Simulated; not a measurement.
# The vacancy V_O (site 2) in Sc2Si2O7 (C2/m) at charge −1

One charge state (−1) of a vacancy in Sc2Si2O7 (C2/m), run in a cell of 88 host atoms with 1 O taken out.

Main program and level: unnamed code; plane-wave PAW DFT, PBEsol; relaxation and single points of a defect supercell at fixed charge in a uniform background.

### Step 1. Set-up

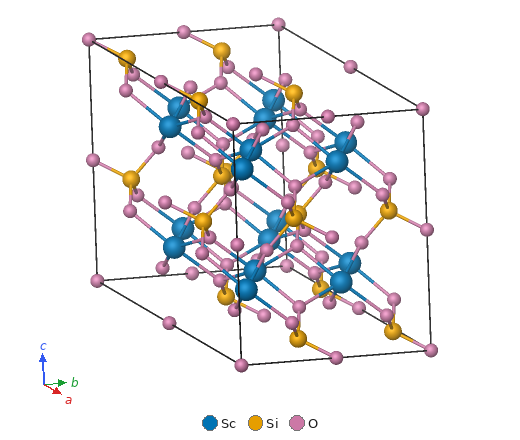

Start, viewed slightly off an axis; scandium blue, silicon orange, oxygen pink. Bonds to atoms that aren't drawn are left out. Some periodic images of atoms are drawn too.

The cell holds 87 atoms: 16 Sc, 16 Si and 55 O. Cell: a = 10.679 Å, b = 10.679 Å, c = 9.390 Å, α = 97.6°, β = 97.6°, γ = 105.3°. It derives from Sc2Si2O7 (space group C2/m). Nearest the centre at fractional (0.500, 0.500, 0.250): Si4 at 1.62 Å, Si69 at 1.62 Å, O76 at 2.55 Å, O10 at 2.55 Å, O8 at 2.63 Å, O72 at 2.63 Å, O5 at 2.63 Å, O73 at 2.63 Å. The cell carries charge −1.

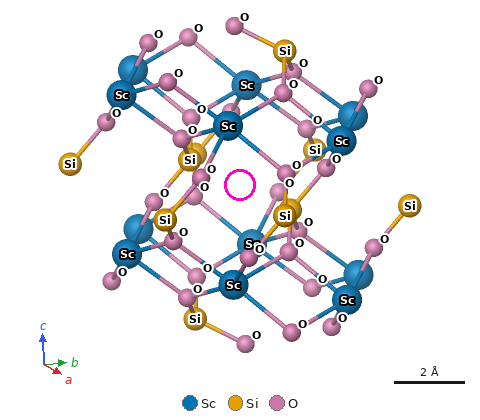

The atoms within 5 Å of the centre. A ring marks the centre wherever it is empty.

As a file:

```xyz
87
Lattice="6.4794 -8.4892 -0.0015 6.4794 8.4892 -0.0015 -2.0569 0.0000 9.1623" Properties=species:S:1:pos:R:3 pbc="T T T"
Sc    3.2397    1.6168   -0.0007
Sc    3.2397   -1.6168   -0.0007
Si    1.0461    0.0000    1.8655
Si    4.4048    0.0000    2.7142
O     4.1369   -1.3483    3.6095
O     1.3140   -1.3483    0.9702
O     1.3140    1.3483    0.9702
O     4.1369    1.3483    3.6095
O    -0.5142    0.0000    2.2906
O     3.6212    0.0000    1.2753
O     1.8298    0.0000    3.3044
Sc    2.2112    1.6168    4.5804
Sc    2.2112   -1.6168    4.5804
Si    0.0176    0.0000    6.4466
Si    3.3764    0.0000    7.2953
O     3.1085   -1.3483    8.1906
O     0.2855   -1.3483    5.5514
O     0.2855    1.3483    5.5514
O     3.1085    1.3483    8.1906
O    -1.5427    0.0000    6.8717
O     2.5927    0.0000    5.8564
O     0.8013    0.0000    7.8855
Sc    6.4794    5.8614   -0.0015
Sc    6.4794    2.6279   -0.0015
Si    4.2858    4.2446    1.8647
Si    7.6445    4.2446    2.7135
O     7.3766    2.8964    3.6087
O     4.5537    2.8964    0.9695
O     4.5537    5.5929    0.9695
O     7.3766    5.5929    3.6087
O     2.7255    4.2446    2.2898
O     6.8609    4.2446    1.2745
O     5.0695    4.2446    3.3036
Sc    5.4509    5.8614    4.5797
Sc    5.4509    2.6279    4.5797
Si    3.2573    4.2446    6.4459
Si    6.6161    4.2446    7.2946
O     6.3482    2.8964    8.1899
O     3.5252    2.8964    5.5506
O     3.5252    5.5929    5.5506
O     6.3482    5.5929    8.1899
O     1.6970    4.2446    6.8710
O     5.8324    4.2446    5.8557
O     4.0410    4.2446    7.8848
Sc    6.4794   -2.6279   -0.0015
Sc    6.4794   -5.8614   -0.0015
Si    4.2858   -4.2446    1.8647
Si    7.6445   -4.2446    2.7135
O     7.3766   -5.5929    3.6087
O     4.5537   -5.5929    0.9695
O     4.5537   -2.8964    0.9695
O     7.3766   -2.8964    3.6087
O     2.7255   -4.2446    2.2898
O     6.8609   -4.2446    1.2745
O     5.0695   -4.2446    3.3036
Sc    5.4509   -2.6279    4.5797
Sc    5.4509   -5.8614    4.5797
Si    3.2573   -4.2446    6.4459
Si    6.6161   -4.2446    7.2946
O     6.3482   -5.5929    8.1899
O     3.5252   -5.5929    5.5506
O     3.5252   -2.8964    5.5506
O     6.3482   -2.8964    8.1899
O     1.6970   -4.2446    6.8710
O     5.8324   -4.2446    5.8557
O     4.0410   -4.2446    7.8848
Sc    9.7191    1.6168   -0.0022
Sc    9.7191   -1.6168   -0.0022
Si    7.5255    0.0000    1.8640
Si   10.8842    0.0000    2.7127
O    10.6164   -1.3483    3.6080
O     7.7934   -1.3483    0.9687
O     7.7934    1.3483    0.9687
O    10.6164    1.3483    3.6080
O    10.1006    0.0000    1.2738
O     8.3092    0.0000    3.3029
Sc    8.6906    1.6168    4.5789
Sc    8.6906   -1.6168    4.5789
Si    6.4970    0.0000    6.4451
Si    9.8558    0.0000    7.2939
O     9.5879   -1.3483    8.1891
O     6.7649   -1.3483    5.5499
O     6.7649    1.3483    5.5499
O     9.5879    1.3483    8.1891
O     4.9367    0.0000    6.8702
O     9.0721    0.0000    5.8550
O     7.2807    0.0000    7.8841
```

Known beforehand: the electronic dielectric constant, principal values (3.42, 3.63, 3.74), and the static one, principal values (9.15, 10.01, 12.25), computed on the host (DFPT, PBEsol).

The cell's shortest repeat is 9.4 Å.

The total moment is held at 1 μB.

### Step 2. Relaxation, PBEsol

Random displacements of about 0.08 Å break the site symmetry at the start, so that the relaxation can reach a distorted minimum if there is one. Forces are taken at one point at (¼, ¼, ¼). The cell holds 1 electron more than the neutral one, with a uniform background that keeps it neutral on the whole. The electron count is odd, so at least one spin is unpaired; this run locks the moment at 1 μB.

Input file qm1_M1.relax/input.yaml:

```yaml
crystal:
  lattice:
    - [3.23970323, -4.24461095, -0.00073811]
    - [3.23970323, 4.24461095, -0.00073811]
    - [-1.02847496, 0.0, 4.58114321]
  atoms:
    - { symbol: Sc, position: [0.30955155, 0.69044845, 0.0] }
    - { symbol: Sc, position: [0.69044845, 0.30955155, 0.0] }
    - { symbol: Si, position: [0.22609823, 0.22609823, 0.40727972] }
    - { symbol: Si, position: [0.77390177, 0.77390177, 0.59272028] }
    - { symbol: O, position: [0.92239683, 0.60475754, 0.78813992] }
    - { symbol: O, position: [0.39524246, 0.07760317, 0.21186008] }
    - { symbol: O, position: [0.07760317, 0.39524246, 0.21186008] }
    - { symbol: O, position: [0.60475754, 0.92239683, 0.78813992] }
    - { symbol: O, position: [0.0, 0.0, 0.5] }
    - { symbol: O, position: [0.60309076, 0.60309076, 0.27857104] }
    - { symbol: O, position: [0.39690924, 0.39690924, 0.72142896] }
  supercell: [2, 2, 2]
  defects: [{ vacancy: 74 }]
total_charge: -1
basis:
  ecutwfc: 420
  xc_grid: 2
hamiltonian:
  xc: pbesol
kpoints:
  mp_grid: { grid: [1, 1, 1], shift: [0.25, 0.25, 0.25] }
magnetization:
  spin_polarized: true
  initial_magnetization: 1
  spin_locking: { lock_magnetization: hard }
scf:
  occupations: { method: fixed }
  max_iter: 80
output:
  forces: true
  charged_corrections:
    epsilon: [[3.73, 0.0, 0.05], [0.0, 3.63, 0.0], [0.05, 0.0, 3.43]]
    static_epsilon: [[12.14, 0.0, -0.56], [0.0, 10.01, 0.0], [-0.56, 0.0, 9.26]]
relax:
  f_tol: 0.02
  max_steps: 80
  random_displacement: { amplitude: 0.08, seed: 5300 }
checkpoint:
  write: "../qm1_M1.relax.run"
  compress: false
  write_wavefunctions: true
  write_every: 100000
```

Command:

```
$ dft run input.yaml --threads 4 --pin off --max-ram 6594MiB --backend cpu --events-out ev --progress --plain --runs-dir out
```

Numbers of over 12 decimals in the logs are rounded to 6 here.

The log of the run:

```text
[... repeated set-up lines and file paths are left out, and long positions are rounded to six places ...]
Engine: dft, aarch64-unknown-linux-gnu
Pseudopotentials: kind: paw
Pseudopotential: Sc, paw, valence charge 11, recommended cutoff 420 eV (normal), Sc.paw
Pseudopotential: Si, paw, valence charge 4, recommended cutoff 420 eV (normal), Si.paw
Pseudopotential: O, paw, valence charge 6, recommended cutoff 420 eV (normal), O.paw
Functional definition: PBEsol
  exchange = pbesol_x
  correlation = pbesol_c
Crystal: 87 atoms, lattice volume = 1007.894 Å³
Basis set: ecut = 420 eV, 19713 PW (Γ), exchange–correlation on 144×144×128 points (8 copies of the dense FFT grid, shifted against one another)
Bands: 373, of which v1, the nominal top of the filled ones, is band 286 counted from 1 (285 counted from 0)
Symmetry: 1 space group operations
k-points: 1
Non-local potential: Sc, projectors of the file, l = 0: 3, l = 1: 2, l = 2: 3, l = 3: 1
Non-local potential: Si, projectors of the file, l = 0: 2, l = 1: 2, l = 2: 2
Non-local potential: O, projectors of the file, l = 0: 2, l = 1: 2, l = 2: 1
PAW form: soft (Blöchl's): semilocal exchange-correlation on the pseudo side does not see the compensation charge
PAW frozen core: Sc, regenerated for the run's functional, and the local potential with it (the file was generated under x = pbe(κ = 0.804, μ = 0.219515), c = pbe(β = 0.066725))
PAW frozen core: Si, regenerated for the run's functional, and the local potential with it (the file was generated under x = pbe(κ = 0.804, μ = 0.219515), c = pbe(β = 0.066725))
PAW frozen core: O, regenerated for the run's functional, and the local potential with it (the file was generated under x = pbe(κ = 0.804, μ = 0.219515), c = pbe(β = 0.066725))
PAW one-centre angular grid: Sc, 590 points (default); XC on 64 Gauss nodes
PAW one-centre angular grid: Si, 110 points (default); XC on 64 Gauss nodes
PAW one-centre angular grid: O, 110 points (default); XC on 64 Gauss nodes
Initial density: superposition of atomic densities (chi_scale 0.1, normalization cell, long waves kept (reshape's long-wave potential 0.24 eV rms))
Starting moments: Σ|m| = 1 μB on 87 of 87 sites
Initial wavefunctions: pseudopotential atomic-orbital guess
Functional: x = pbesol(κ = 0.804, μ = 0.123457), c = pbesol(β = 0.046)
SCF iter   1: F=—  HF=-74723.064892 eV  |F-HF|=—  |Δ(HF+E_count)|=         —  Δρ=4.12e-2 (↑4.12e-2 ↓4.05e-2)  dr2=9.90e1  dr2_m=1.16e-1  M=1.000 μB ∫|m|=1.028 μB  β_m=0.30  ethr=3.10e-3  ⟨swp⟩=5.0  Hψ=2238  notcnv=0  defer=162
preconditioner: auto → Resta (q_TF=auto, 2.482 Å⁻¹)  ε∞=5.7  [insulator: Δε(μ)=0.098 eV  Ē_g=11.369 eV  n_scr=258 (ndim 8)  ℏωp=24.6 eV  f_vac=0.000  ε∞_Penn≈5.7]
spin=Collinear: Resta preconditioning applied to the charge; magnetization (m = ρ↑ − ρ↓) channel mixes plain (no charge-response kernel on spin).
SCF iter   2: F=—  HF=-74705.767523 eV  |F-HF|=—  |Δ(HF+E_count)|=    1.73e1  Δρ=2.79e-2 (↑2.79e-2 ↓2.64e-2)  dr2=4.53e1  dr2_m=1.80e-1  M=1.000 μB ∫|m|=1.050 μB  β_m=0.54  ethr=3.10e-3  ⟨swp⟩=2.0  Hψ=1168  notcnv=0  defer=170
SCF iter   3: F=—  HF=-74695.721048 eV  |F-HF|=—  |Δ(HF+E_count)|=    1.00e1  Δρ=1.99e-2 (↑1.99e-2 ↓9.26e-3)  dr2=1.22e1  dr2_m=5.81e-1  M=1.000 μB ∫|m|=1.111 μB  β_m=0.49  ethr=3.10e-3  ⟨swp⟩=4.0  Hψ=1941  notcnv=0  defer=164
SCF iter   4: F=—  HF=-74694.084297 eV  |F-HF|=—  |Δ(HF+E_count)|=    1.64e0  Δρ=1.07e-2 (↑1.07e-2 ↓5.17e-3)  dr2=3.36e0  dr2_m=1.92e-1  M=1.000 μB ∫|m|=1.095 μB  β_m=0.73  ethr=2.13e-3  ⟨swp⟩=3.5  Hψ=1906  notcnv=0  defer=170
SCF iter   5: F=—  HF=-74693.763057 eV  |F-HF|=—  |Δ(HF+E_count)|=   3.21e-1  Δρ=5.62e-3 (↑5.62e-3 ↓2.63e-3)  dr2=1.04e0  dr2_m=4.31e-2  M=1.000 μB ∫|m|=1.095 μB  β_m=0.66  ethr=5.88e-4  ⟨swp⟩=4.0  Hψ=1644  notcnv=0  defer=171
SCF iter   6: F=—  HF=-74693.666891 eV  |F-HF|=—  |Δ(HF+E_count)|=   9.62e-2  Δρ=5.62e-3 (↑5.62e-3 ↓1.15e-3)  dr2=9.07e-1  dr2_m=6.78e-2  M=1.000 μB ∫|m|=1.117 μB  β_m=0.77  ethr=1.81e-4  ⟨swp⟩=4.0  Hψ=1541  notcnv=0  defer=171
SCF iter   7: F=—  HF=-74693.668297 eV  |F-HF|=—  |Δ(HF+E_count)|=   1.41e-3  Δρ=4.07e-3 (↑4.07e-3 ↓7.88e-4)  dr2=4.51e-1  dr2_m=3.49e-2  M=1.000 μB ∫|m|=1.105 μB  β_m=0.63  ethr=1.59e-4  ⟨swp⟩=4.5  Hψ=1627  notcnv=0  defer=171
SCF iter   8: F=—  HF=-74693.650133 eV  |F-HF|=—  |Δ(HF+E_count)|=   1.82e-2  Δρ=2.87e-3 (↑2.87e-3 ↓4.42e-4)  dr2=2.40e-1  dr2_m=1.86e-2  M=1.000 μB ∫|m|=1.105 μB  β_m=0.69  ethr=7.90e-5  ⟨swp⟩=4.0  Hψ=601  notcnv=0  defer=171
SCF iter   9: F=—  HF=-74693.644011 eV  |F-HF|=—  |Δ(HF+E_count)|=   6.12e-3  Δρ=1.50e-3 (↑1.50e-3 ↓2.56e-4)  dr2=6.55e-2  dr2_m=5.02e-3  M=1.000 μB ∫|m|=1.108 μB  β_m=0.62  ethr=4.20e-5  ⟨swp⟩=3.5  Hψ=697  notcnv=0  defer=170
SCF iter  10: F=—  HF=-74693.641850 eV  |F-HF|=—  |Δ(HF+E_count)|=   2.16e-3  Δρ=3.01e-4 (↑3.01e-4 ↓1.24e-4)  dr2=2.47e-3  dr2_m=1.60e-4  M=1.000 μB ∫|m|=1.105 μB  β_m=0.60  ethr=1.15e-5  ⟨swp⟩=3.0  Hψ=687  notcnv=0  defer=171
SCF iter  11: F=—  HF=-74693.643632 eV  |F-HF|=—  |Δ(HF+E_count)|=   1.78e-3  Δρ=1.37e-4 (↑1.37e-4 ↓6.07e-5)  dr2=6.44e-4  dr2_m=2.95e-5  M=1.000 μB ∫|m|=1.105 μB  β_m=0.57  ethr=4.32e-7  ⟨swp⟩=2.0  Hψ=751  notcnv=0  defer=171
SCF iter  12: F=—  HF=-74693.643697 eV  |F-HF|=—  |Δ(HF+E_count)|=   6.57e-5  Δρ=1.28e-4 (↑1.28e-4 ↓2.61e-5)  dr2=4.20e-4  dr2_m=3.56e-5  M=1.000 μB ∫|m|=1.106 μB  β_m=0.55  ethr=1.13e-7  ⟨swp⟩=2.5  Hψ=1135  notcnv=0  defer=171
SCF iter  13: F=—  HF=-74693.643697 eV  |F-HF|=—  |Δ(HF+E_count)|=   2.69e-7  Δρ=5.94e-5 (↑5.94e-5 ↓1.37e-5)  dr2=1.02e-4  dr2_m=7.82e-6  M=1.000 μB ∫|m|=1.106 μB  β_m=0.56  ethr=7.36e-8  ⟨swp⟩=2.5  Hψ=589  notcnv=0  defer=171
SCF iter  14: F=—  HF=-74693.643699 eV  |F-HF|=—  |Δ(HF+E_count)|=   1.66e-6  Δρ=1.02e-5 (↑1.02e-5 ↓7.88e-6)  dr2=3.80e-6  dr2_m=9.20e-8  M=1.000 μB ∫|m|=1.106 μB  β_m=0.55  ethr=1.75e-9  ⟨swp⟩=2.5  Hψ=1865  notcnv=0
SCF iter  15: F=—  HF=-74693.643700 eV  |F-HF|=—  |Δ(HF+E_count)|=   1.00e-6  Δρ=6.01e-6 (↑6.01e-6 ↓3.39e-6)  dr2=1.15e-6  dr2_m=6.14e-8  M=1.000 μB ∫|m|=1.106 μB  β_m=0.60  ethr=6.66e-10  ⟨swp⟩=2.5  Hψ=1326  notcnv=0
SCF iter  16: F=-74693.643700 eV  HF=-74693.643700 eV  |F-HF|=3.25e-8  |Δ(HF+E_count)|=   2.75e-7  Δρ=1.95e-6 (↑1.95e-6 ↓1.26e-6)  dr2=1.54e-7  dr2_m=6.07e-9  M=1.000 μB ∫|m|=1.106 μB  ethr=2.02e-10  ⟨swp⟩=2.0  Hψ=1325  notcnv=0
SCF 1 converged in 16 iterations: F = -74693.643700 eV  dr2 = 1.54e-7
  greatest PAW one-centre occupation: 0.998 electrons in one spin orbital (limit 2), on the Sc atom at site 33 (counted from 0), in its partial waves of l = 0
[...]
relax step   4: F+E_penalty+E_count = -74701.15023888 eV  Δ(F+E_penalty+E_count) = -1.336e-1 eV  max|allowed force component| = 6.812e-1 eV/Å  Δτ_max = 0.0771 Å  (7 SCF iters, dr2 threshold 1.00e-4 eV, accepted)
relax step   5: F+E_penalty+E_count = -74701.23352996 eV  Δ(F+E_penalty+E_count) = -8.329e-2 eV  max|allowed force component| = 7.488e-1 eV/Å  Δτ_max = 0.0545 Å  (7 SCF iters, dr2 threshold 7.27e-5 eV, accepted)
relax step   6: F+E_penalty+E_count = -74701.26653196 eV  Δ(F+E_penalty+E_count) = -3.300e-2 eV  max|allowed force component| = 1.588e-1 eV/Å  Δτ_max = 0.0571 Å  (7 SCF iters, dr2 threshold 1.00e-4 eV, accepted)
relax step   7: F+E_penalty+E_count = -74701.27011756 eV  Δ(F+E_penalty+E_count) = -3.586e-3 eV  max|allowed force component| = 4.284e-2 eV/Å  Δτ_max = 0.0144 Å  (7 SCF iters, dr2 threshold 1.58e-6 eV, accepted)
SCF iter   1: F=—  HF=-74701.269190 eV  |F-HF|=—  |Δ(HF+E_count)|=         —  Δρ=1.53e-4 (↑1.53e-4 ↓1.49e-4)  dr2=6.69e-4  dr2_m=2.64e-6  M=1.000 μB ∫|m|=1.117 μB  β_m=0.30  ethr=1.17e-6  ⟨swp⟩=4.0  Hψ=1363  notcnv=0  defer=171
SCF iter   2: F=—  HF=-74701.269093 eV  |F-HF|=—  |Δ(HF+E_count)|=   9.65e-5  Δρ=1.07e-4 (↑1.07e-4 ↓1.05e-4)  dr2=3.29e-4  dr2_m=1.13e-6  M=1.000 μB ∫|m|=1.117 μB  β_m=0.62  ethr=1.17e-7  ⟨swp⟩=1.0  Hψ=764  notcnv=0  defer=163
SCF iter   3: F=—  HF=-74701.269015 eV  |F-HF|=—  |Δ(HF+E_count)|=   7.81e-5  Δρ=3.56e-5 (↑3.56e-5 ↓2.27e-5)  dr2=4.06e-5  dr2_m=1.50e-6  M=1.000 μB ∫|m|=1.117 μB  β_m=0.58  ethr=5.76e-8  ⟨swp⟩=2.0  Hψ=1122  notcnv=0  defer=163
SCF iter   4: F=—  HF=-74701.270721 eV  |F-HF|=—  |Δ(HF+E_count)|=   1.71e-3  Δρ=2.23e-5 (↑2.23e-5 ↓9.22e-6)  dr2=1.53e-5  dr2_m=8.55e-7  M=1.000 μB ∫|m|=1.117 μB  β_m=0.54  ethr=7.10e-9  ⟨swp⟩=2.0  Hψ=854  notcnv=0  defer=163
SCF iter   5: F=—  HF=-74701.270720 eV  |F-HF|=—  |Δ(HF+E_count)|=   6.26e-7  Δρ=1.22e-5 (↑1.22e-5 ↓5.64e-6)  dr2=4.81e-6  dr2_m=2.46e-7  M=1.000 μB ∫|m|=1.117 μB  β_m=0.52  ethr=2.67e-9  ⟨swp⟩=1.5  Hψ=584  notcnv=0  defer=163
SCF iter   6: F=—  HF=-74701.270720 eV  |F-HF|=—  |Δ(HF+E_count)|=   1.15e-7  Δρ=4.73e-6 (↑4.73e-6 ↓3.28e-6)  dr2=8.08e-7  dr2_m=2.33e-8  M=1.000 μB ∫|m|=1.117 μB  β_m=0.52  ethr=8.43e-10  ⟨swp⟩=2.0  Hψ=586  notcnv=0  defer=163
SCF iter   7: F=—  HF=-74701.270720 eV  |F-HF|=—  |Δ(HF+E_count)|=   1.01e-8  Δρ=1.51e-6 (↑1.51e-6 ↓1.45e-6)  dr2=1.04e-7  dr2_m=5.35e-10  M=1.000 μB ∫|m|=1.117 μB  β_m=0.59  ethr=1.42e-10  ⟨swp⟩=2.0  Hψ=836  notcnv=0  defer=163
SCF iter   8: F=-74701.270720 eV  HF=-74701.270720 eV  |F-HF|=6.29e-9  |Δ(HF+E_count)|=   3.04e-8  Δρ=6.08e-7 (↑6.08e-7 ↓5.78e-7)  dr2=1.79e-8  dr2_m=7.37e-11  M=1.000 μB ∫|m|=1.117 μB  ethr=1.75e-11  ⟨swp⟩=3.0  Hψ=1658  notcnv=0
SCF 8 converged in 8 iterations: F = -74701.270720 eV  dr2 = 1.79e-8
relax step   8: F+E_penalty+E_count = -74701.27072021 eV  Δ(F+E_penalty+E_count) = -6.027e-4 eV  max|allowed force component| = 5.763e-3 eV/Å  Δτ_max = 0.0068 Å  (8 SCF iters, accepted)
NSCF: frozen V_eff on 1 k-points
the band table was solved once a step of the walk had ended and its energy, with any forces and stress, was formed, with the checks that follow a solve (3156 applications of the Hamiltonian). They found nothing against the state; [...]
SCF converged after 8 iterations
Stability checked in part: among states of this total moment the steps that led to this state did not find it unstable. No probe was made; neither looks for a lower state of another moment (fixed_total_moment; see scf.lower_state_search)
Magnetization: 1.0000 μB (286.0000 up, 285.0000 down)
Absolute magnetization: 1.1146 μB (∫|ρ↑−ρ↓|, with the PAW one-centre terms)
Spin contamination: 0.0005 ħ² per cell (⟨S²⟩ above its minimum at these occupations)
Per-site moments (μB) at R_I (Å): [(0.036581, 0.856897), (0.036650, 0.856933), (0.000470233, 0.668028), [... 84 left out ...]
Free energy (F): -74701.270720 eV
Harris-Foulkes:  -74701.270720 eV  (|F-HF|=6.29e-9)
Internal energy: -74701.270720 eV  (E = F + TS)
E sigma→0 (E₀):  -74701.270720 eV
Fermi energy:    10.652488 (↑ 10.652488, ↓ 6.804260) eV
--- Per-component energies (eV) ---
  E_band       = -3271.539471
  E_kinetic    = 14673.771880
  E_local      = -36010.875687  (includes V_loc(G=0)·N_el)
  E_nonlocal   = 4319.710768
  E_hartree    = 12824.607772
  E_xc         = -6607.320539
  E_vxc        = -8043.940664  (∫ρ·V_xc dr)
  E_paw        = -31285.139302  (= ΣΔE_a)
  E_vpaw       = -3859.559840  (= ΣTr[D̂ρ^β])
  E_aug_tail   = 0.139047  (compensation charges beyond the density's cutoff)
  E_ewald      = -32620.674865
  E_core_change = 4.510206  (= ΣΔE_core)
  E_smearing   = -0.000000  (= −TS)
  E_closure    = -0.000000  (closes the sum)
  E_deformation_potential = -15.982812  (in the stress; not in F)
  Σ components = -74701.270720   (vs F -74701.270720, Δ=0.00e0)
--- Forces (eV/Å), atoms counted from 1 ---
  atom   1  Sc    -0.00207713    -0.00083631     0.00159621
  atom   2  Sc    -0.00093459     0.00159956     0.00187843
  [... 1 atom left out ...]
  atom   4  Si     0.00092628    -0.00030703     0.00576303
  atom   5  O      0.00097677     0.00396512    -0.00149640
  [... 2 atoms left out ...]
  atom   8  O      0.00149263    -0.00552650    -0.00205692
  [... 1 atom left out ...]
  atom  10  O     -0.00203110    -0.00065816     0.00152823
  [... 16 atoms left out ...]
  atom  27  O      0.00161506     0.00098877    -0.00037731
  atom  28  O      0.00001510     0.00187703    -0.00022886
  [... 40 atoms left out ...]
  atom  69  Si     0.00058312     0.00066126    -0.00500451
  [... 2 atoms left out ...]
  atom  72  O     -0.00120290     0.00329083     0.00173786
  atom  73  O     -0.00090763    -0.00410380     0.00229514
  [... 2 atoms left out ...]
  atom  76  O     -0.00003387    -0.00014450    -0.00215039
  [... 11 atoms left out ...]
  max |Σ_I F_I| component: 2.23e-5 eV/Å
--- Charged-cell corrections in eV (Makov–Payne, q = -1.000 e, ε = [[12.140, 0.000, -0.560], [0.000, 10.010, 0.000], [-0.560, 0.000, 9.260]]) ---
  F (periodic)     = -74701.270720  (uncorrected; the corrections below are reported, never added to it)
  E_corr1          = +0.197349  (monopole, q²α_M/2ε̄L, of the cell on which ε is isotropic)
  F Makov-Payne    = -74701.073371  (F + E_corr1; no measured alignment; for a localised charge, not one spread in a band: unchecked)
  no potential alignment in this run, which stands beside a crystal: run the host's input off dft write-host-input, and read the two finished runs by dft place-levels (neither reads a slab, a wire or a sheet, whose cell leaves a vacuum)
--- Band table (eV) ---
  k-point 0 ↑: bands = ["-41.0063", "-41.0063", "-40.9881", "-40.9881", [... 365 left out ...] "13.8765", "13.9051", "14.4223", "14.8526"]
  k-point 0 ↓: bands = ["-40.9400", "-40.9399", "-40.9219", "-40.9218", [... 365 left out ...] "13.8947", "13.9240", "14.4359", "14.8628"]
--- Relaxed structure (8 steps of the walk, 8 accepted, 0 SCFs on fresh bases) ---
  F+E_penalty+E_count = -74701.27072021 eV   max|allowed force component| = 5.763e-3 eV/Å
  atoms:
    - { symbol: Sc, position: [0.157735, 0.345902, 0.000532] }
    - { symbol: Sc, position: [0.346165, 0.157407, 0.000533] }
    [... 1 atom left out ...]
    - { symbol: Si, position: [0.412463, 0.412189, 0.287705] }
    - { symbol: O, position: [0.473791, 0.318217, 0.387991] }
    [... 2 atoms left out ...]
    - { symbol: O, position: [0.318455, 0.473491, 0.387967] }
    [... 1 atom left out ...]
    - { symbol: O, position: [0.318493, 0.318200, 0.136274] }
    [... 16 atoms left out ...]
    - { symbol: O, position: [0.459927, 0.803839, 0.394816] }
    - { symbol: O, position: [0.195884, 0.539807, 0.104237] }
    [... 40 atoms left out ...]
    - { symbol: Si, position: [0.587555, 0.587266, 0.211351] }
    [... 2 atoms left out ...]
    - { symbol: O, position: [0.681528, 0.525947, 0.111059] }
    - { symbol: O, position: [0.526252, 0.681255, 0.111067] }
    [... 2 atoms left out ...]
    - { symbol: O, position: [0.681576, 0.681276, 0.362754] }
    [... 11 atoms left out ...]
```

Run time: 5.4 min. Hardware: 4 threads of Arm Neoverse V2, shared host; peak memory 4 GiB.

(Continued in part 2 of 2.)

[Logs are printed without paths, hosts, clocks, repeated set-up lines and the standing remarks that a program may print on its own settings, such as how far it seeks lower states.]

[Hosts, paths, dates, database ids (printed as entryN), source tags and the programs' standing remarks are cut or masked in the printed files.]

[A defect's name tells the site on which it was built; relaxed atoms can leave that site.]

[For some hosts the program warned that the k-mesh of the response run may be too coarse for force constants and the static dielectric constant; such warnings are not shown here.]
